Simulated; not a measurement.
## Screened interactions in KAgF3 (Cmmm)

How strongly is the local Coulomb interaction screened in KAgF3 (Cmmm)?

Method: non-magnetic LDA, then constrained RPA, plane waves, PAW.

## 1. The structure

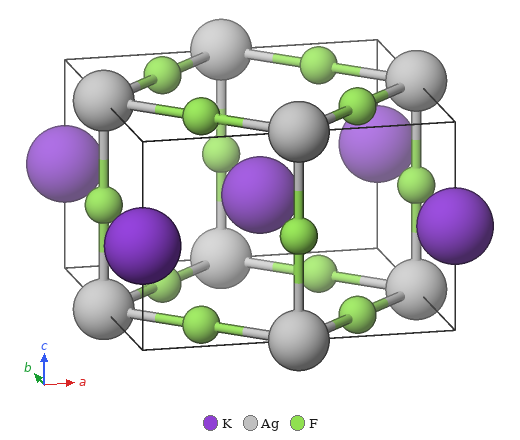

The cell as given, slightly off an axis (potassium purple, silver light grey, fluorine green). This picture shows the conventional cell, with its axes. Some periodic images of atoms are drawn too.

The cell and positions come from the Crystallography Open Database and are kept as given unless a step says otherwise. The default PAW set here is soft_2. Its files were made with PBE.

## 2. LDA bands and orbital weights

This step: DFT, LDA, plane waves, PAW.

File input.yaml:

```yaml
crystal:
  lattice:
    - [0.0, 0.02969848, -4.40386103]
    - [0.0, -4.40386103, 0.02969848]
    - [-4.15, 0.0, 0.0]
  atoms:
    - { symbol: K, position: [0.0, 0.0, 0.5] }
    - { symbol: Ag, position: [0.5, 0.5, 0.0] }
    - { symbol: F, position: [0.5, 0.0, 0.0] }
    - { symbol: F, position: [0.0, 0.5, 0.0] }
    - { symbol: F, position: [0.5, 0.5, 0.5] }
kpoints:
  mp_grid: { grid: [8, 8, 8] }
  band_path:
    path:
      - [[0.0, 0.0, 0.0], [-0.5, 0.5, 0.0], [-0.49334631, 0.50665369, 0.0]]
      - [[0.49334631, 0.49334631, 0.0], [0.0, 0.0, 0.0], [0.0, 0.0, 0.5], [0.49334631, 0.49334631, 0.5]]
      - [[-0.49334631, 0.50665369, 0.5], [-0.5, 0.5, 0.5], [-0.5, 0.5, 0.0]]
      - [[0.0, 0.0, 0.0], [0.0, 0.5, 0.0], [0.0, 0.5, 0.5], [0.0, 0.0, 0.5], [-0.5, 0.5, 0.5]]
    npoints: 10
hamiltonian:
  xc: lda
scf:
  occupations: { method: gaussian, width: 0.08 }
  n_extra_bands: 19
  max_iter: 150
output:
  eigenvalues: true
  forces: true
  stress: true
  fatbands: true
  write_density: true
  write_potential: true
  elf: true
  volumetric_format: npy
```

Run with:

```bash
> dft run input.yaml --threads 4 --pin off --max-ram 9216MiB --backend cpu --events-out ev --progress --plain --runs-dir out
```

Numbers of over 12 decimals in the logs are rounded to 6 here.

The log of the run:

```text
scf.n_extra_bands = 19 over 25 filled bands (N_el = 49.0): the run solves 44 bands
Engine: dft, aarch64-unknown-linux-gnu
Pseudopotentials: kind: paw
Pseudopotential: K, paw, valence charge 9, recommended cutoff 420 eV (normal), K.paw
Pseudopotential: Ag, paw, valence charge 19, recommended cutoff 420 eV (normal), Ag.paw
Pseudopotential: F, paw, valence charge 7, recommended cutoff 420 eV (normal), F.paw
Functional definition: SPW92
  exchange = slater_x
  correlation = pw_c
Crystal: 5 atoms, lattice volume = 80.481 Å³
Basis set: ecut = 420 eV, 1585 PW (Γ)
Bands: 44, of which v1, the nominal top of the filled ones, is band 25 counted from 1 (24 counted from 0)
Symmetry: 8 space group operations
Space group: Cmmm (ITA 65), of the structure as read, at distance tolerance 4.3e-5 Å
k-points: 105 of 512
Non-local potential: K, projectors of the file, l = 0: 3, l = 1: 2, l = 2: 2
Non-local potential: Ag, projectors of the file, l = 0: 3, l = 1: 2, l = 2: 2, l = 3: 1
Non-local potential: F, projectors of the file, l = 0: 2, l = 1: 2, l = 2: 1
PAW form: soft (Blöchl's): semilocal exchange-correlation on the pseudo side does not see the compensation charge
PAW frozen core: K, regenerated for the run's functional, and the local potential with it (the file was generated under x = pbe(κ = 0.804, μ = 0.219515), c = pbe(β = 0.066725))
PAW frozen core: Ag, regenerated for the run's functional, and the local potential with it (the file was generated under x = pbe(κ = 0.804, μ = 0.219515), c = pbe(β = 0.066725))
PAW frozen core: F, regenerated for the run's functional, and the local potential with it (the file was generated under x = pbe(κ = 0.804, μ = 0.219515), c = pbe(β = 0.066725))
PAW one-centre angular grid: K, 110 points (default); XC on 64 Gauss nodes
PAW one-centre angular grid: Ag, 590 points (default); XC on 64 Gauss nodes
PAW one-centre angular grid: F, 110 points (default); XC on 64 Gauss nodes
Initial density: superposition of atomic densities (neutral atoms: chi_scale 0, normalization atom), corrected by the library's trained network
Initial wavefunctions: pseudopotential atomic-orbital guess
Functional: x = slater, c = lda
SCF iter   1: F=—  HF=-11336.434687 eV  |F-HF|=—  |Δ(HF+E_count)|=         —  Δρ=1.85e-2  dr2=1.95e-1  ethr=1.77e-3  ⟨swp⟩=5.7  Hψ=20674  notcnv=0  defer=736
preconditioner: auto → LDOS  [insulator: Δε(μ)=0.128 eV  Ē_g=21.020 eV  σ=0.080 eV  W_gap=0.53  n_scr=18 (ndim 8)  ℏωp=26.5 eV  f_vac=0.142  D(μ)=1.83/eV (n_scr^D=8)  ε∞_Penn≈2.6  β→1.0]
SCF iter   2: F=—  HF=-11336.468476 eV  |F-HF|=—  |Δ(HF+E_count)|=   3.38e-2  Δρ=2.47e-2  dr2=2.82e-1  ethr=3.97e-4  ⟨swp⟩=2.0  Hψ=8671  notcnv=0  defer=1306
SCF iter   3: F=—  HF=-11336.375886 eV  |F-HF|=—  |Δ(HF+E_count)|=   9.26e-2  Δρ=4.16e-3  dr2=7.15e-3  ethr=3.97e-4  ⟨swp⟩=2.1  Hψ=5994  notcnv=0  defer=1306
SCF iter   4: F=—  HF=-11336.373413 eV  |F-HF|=—  |Δ(HF+E_count)|=   2.47e-3  Δρ=6.23e-4  dr2=2.56e-4  ethr=1.46e-5  ⟨swp⟩=2.0  Hψ=5365  notcnv=0  defer=1306
SCF iter   5: F=—  HF=-11336.373363 eV  |F-HF|=—  |Δ(HF+E_count)|=   5.04e-5  Δρ=3.39e-4  dr2=8.30e-5  ethr=5.21e-7  ⟨swp⟩=2.0  Hψ=4049  notcnv=0  defer=1306
SCF iter   6: F=—  HF=-11336.373354 eV  |F-HF|=—  |Δ(HF+E_count)|=   9.07e-6  Δρ=6.62e-5  dr2=3.17e-6  ethr=1.69e-7  ⟨swp⟩=2.4  Hψ=5742  notcnv=0  defer=1302
SCF iter   7: F=—  HF=-11336.373353 eV  |F-HF|=—  |Δ(HF+E_count)|=   6.38e-7  Δρ=3.82e-5  dr2=9.58e-7  ethr=6.46e-9  ⟨swp⟩=2.1  Hψ=4520  notcnv=0  defer=1302
SCF iter   8: F=-11336.373353 eV  HF=-11336.373353 eV  |F-HF|=4.87e-8  |Δ(HF+E_count)|=   2.33e-7  Δρ=9.54e-6  dr2=6.05e-8  ethr=2.04e-10  ⟨swp⟩=14.3  Hψ=35566  notcnv=0
SCF 1 converged in 8 iterations: F = -11336.373353 eV  dr2 = 6.05e-8
  greatest PAW one-centre occupation: 1.002 electrons in one spin orbital (limit 2), on the Ag atom at site 1 (counted from 0), in its partial waves of l = 0
NSCF: frozen V_eff on 114 k-points
SCF converged after 8 iterations
Free energy (F): -11336.373353 eV
Harris-Foulkes:  -11336.373353 eV  (|F-HF|=4.87e-8)
Internal energy: -11336.367763 eV  (E = F + TS)
E sigma→0 (E₀):  -11336.370558 eV
Entropy (-TS):   -0.005590 eV (-1.118 meV/atom)
Fermi energy:    4.984045 eV
--- Per-component energies (eV) ---
  E_band       = -611.857372
  E_kinetic    = 1389.928351
  E_local      = -5840.784660  (includes V_loc(G=0)·N_el)
  E_nonlocal   = 331.499294
  E_hartree    = 2423.504915
  E_xc         = -547.681655
  E_vxc        = -697.157234  (∫ρ·V_xc dr)
  E_paw        = -5074.139018  (= ΣΔE_a)
  E_vpaw       = -642.356952  (= ΣTr[D̂ρ^β])
  E_aug_tail   = 0.006203  (compensation charges beyond the density's cutoff)
  E_ewald      = -4020.023255
  E_core_change = 1.322063  (= ΣΔE_core)
  E_smearing   = -0.005590  (= −TS)
  E_closure    = -0.000000  (closes the sum)
  Σ components = -11336.373353   (vs F -11336.373353, Δ=0.00e0)
--- Forces (eV/Å), atoms counted from 1 ---
  atom   1  K      0.00000000     0.00000000     0.00000000
  atom   2  Ag     0.00000000    -0.00000000    -0.00000000
  atom   3  F      0.00000000    -0.00000000     0.00000000
  atom   4  F      0.00000000     0.00000000     0.00000000
  atom   5  F      0.00000000     0.00000000     0.00000000
  max |Σ_I F_I| component: 3.47e-29 eV/Å
--- Stress (GPa, compression-positive) ---
       -1.087806       0.000000       0.000000
        0.000000      -5.356324       0.172219
        0.000000       0.172219      -5.356324
  P = ⅓ Tr σ = -3.9335 GPa (-39.335 kbar)
--- Band table (eV; the first three rows and the last of 105) ---
  k-point 0: bands = [... 21 lower, 2.0643, 2.0874, 2.5560, 2.5819, 7.6725, 11.9820, 12.1729, 13.5823, ... 15 higher]
  k-point 1: bands = [... 21 lower, 2.3970, 2.4029, 2.5571, 3.0799, 7.9587, 12.1131, 12.2908, 13.5846, ... 15 higher]
  k-point 2: bands = [... 21 lower, 2.5593, 2.8667, 2.8726, 3.7632, 8.7432, 12.2412, 12.5853, 13.7744, ... 15 higher]
  k-point 104: bands = [... 21 lower, 3.5346, 3.5411, 5.5303, 5.9795, 11.8387, 11.8983, 11.9127, 13.9493, ... 15 higher]
```

Elapsed: 16 s, on 4 threads of Arm Neoverse N1, shared host; peak memory 0.6 GiB.

This step gave:

| Quantity | Value |
| --- | --- |
| pressure | -3.933 GPa |

The electronic bands at the labelled points (eV, zero at the Fermi level):

| point | band 21 | band 22 | band 23 | band 24 | band 25 | band 26 | band 27 | band 28 |
| --- | --- | --- | --- | --- | --- | --- | --- | --- |
| Γ | -2.95 | -2.92 | -2.90 | -2.43 | -2.40 | 2.69 | 7.00 | 7.19 |
| Y | -1.86 | -1.85 | -1.60 | -1.57 | 0.55 | 6.44 | 7.68 | 7.77 |
| C0 | -1.86 | -1.85 | -1.60 | -1.57 | 0.54 | 6.44 | 7.66 | 7.77 |
| jump to Σ0 | -1.86 | -1.85 | -1.60 | -1.57 | 0.54 | 6.44 | 7.66 | 7.77 |
| Γ | -2.95 | -2.92 | -2.90 | -2.43 | -2.40 | 2.69 | 7.00 | 7.19 |
| Z | -2.88 | -2.42 | -1.65 | -1.65 | -0.62 | 5.79 | 6.10 | 8.05 |
| A0 | -1.55 | -1.45 | -1.44 | 0.55 | 0.99 | 6.85 | 6.92 | 6.93 |
| jump to E0 | -1.55 | -1.45 | -1.44 | 0.55 | 0.99 | 6.85 | 6.92 | 6.93 |
| T | -1.55 | -1.45 | -1.44 | 0.55 | 1.00 | 6.85 | 6.91 | 6.93 |
| Y | -1.86 | -1.85 | -1.60 | -1.57 | 0.55 | 6.44 | 7.68 | 7.77 |
| jump to Γ | -2.95 | -2.92 | -2.90 | -2.43 | -2.40 | 2.69 | 7.00 | 7.19 |
| S | -2.97 | -2.41 | -1.84 | -1.80 | -0.74 | 5.34 | 5.85 | 7.73 |
| R | -1.82 | -1.69 | -1.66 | -1.48 | 0.88 | 6.73 | 7.91 | 7.95 |
| Z | -2.88 | -2.42 | -1.65 | -1.65 | -0.62 | 5.79 | 6.10 | 8.05 |
| T | -1.55 | -1.45 | -1.44 | 0.55 | 1.00 | 6.85 | 6.91 | 6.93 |

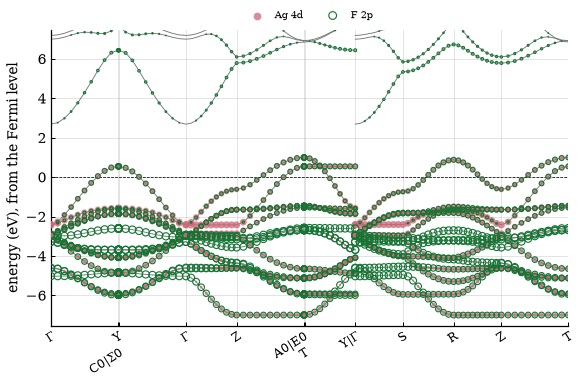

Electronic bands along the path; dots are coloured as in the legend, and their area grows with the weight.

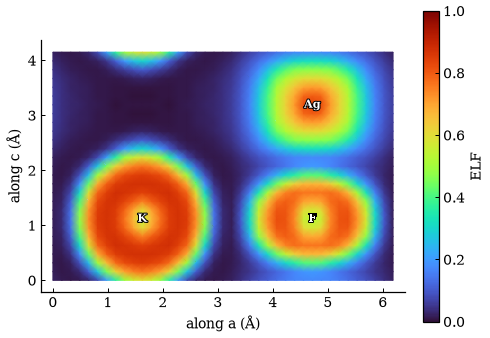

ELF in the ac plane of the conventional cell at fractional y = 0.000, with atoms of K and Ag and F within 0.2 Å of it. It is the smooth field of the valence electrons, not physical close to the nuclei. The map starts off the cell's origin, so that atoms lie inside it.

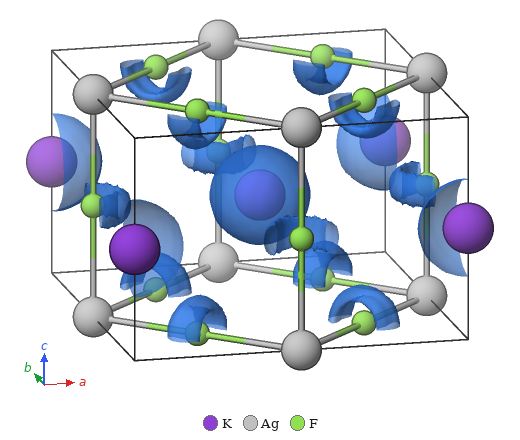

Surface of ELF = 0.8.

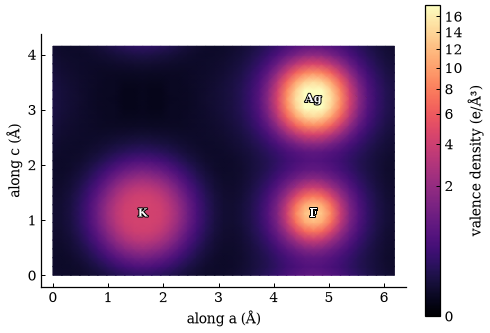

Valence density in the ac plane of the conventional cell at fractional y = 0.000, with atoms of K and Ag and F within 0.2 Å of it. It is the smooth field of the valence electrons, not physical close to the nuclei. The map starts off the cell's origin, so that atoms lie inside it. The colour scale is stretched toward low values.

[end of part 1 of 2]

[Paths, hosts, dates, memory and timing lines, banners, echoed tables and standing remarks are left out of the program output.]

[Logs are printed without paths, hosts, clocks, repeated set-up lines and the standing remarks that a program may print on its own settings, such as how far it seeks lower states.]

[Runs of the session that timed out or met a known fault of the program may be left out.]

[Hosts, paths, dates, database ids (printed as entryN), source tags and the programs' standing remarks are cut or masked in the printed files.]
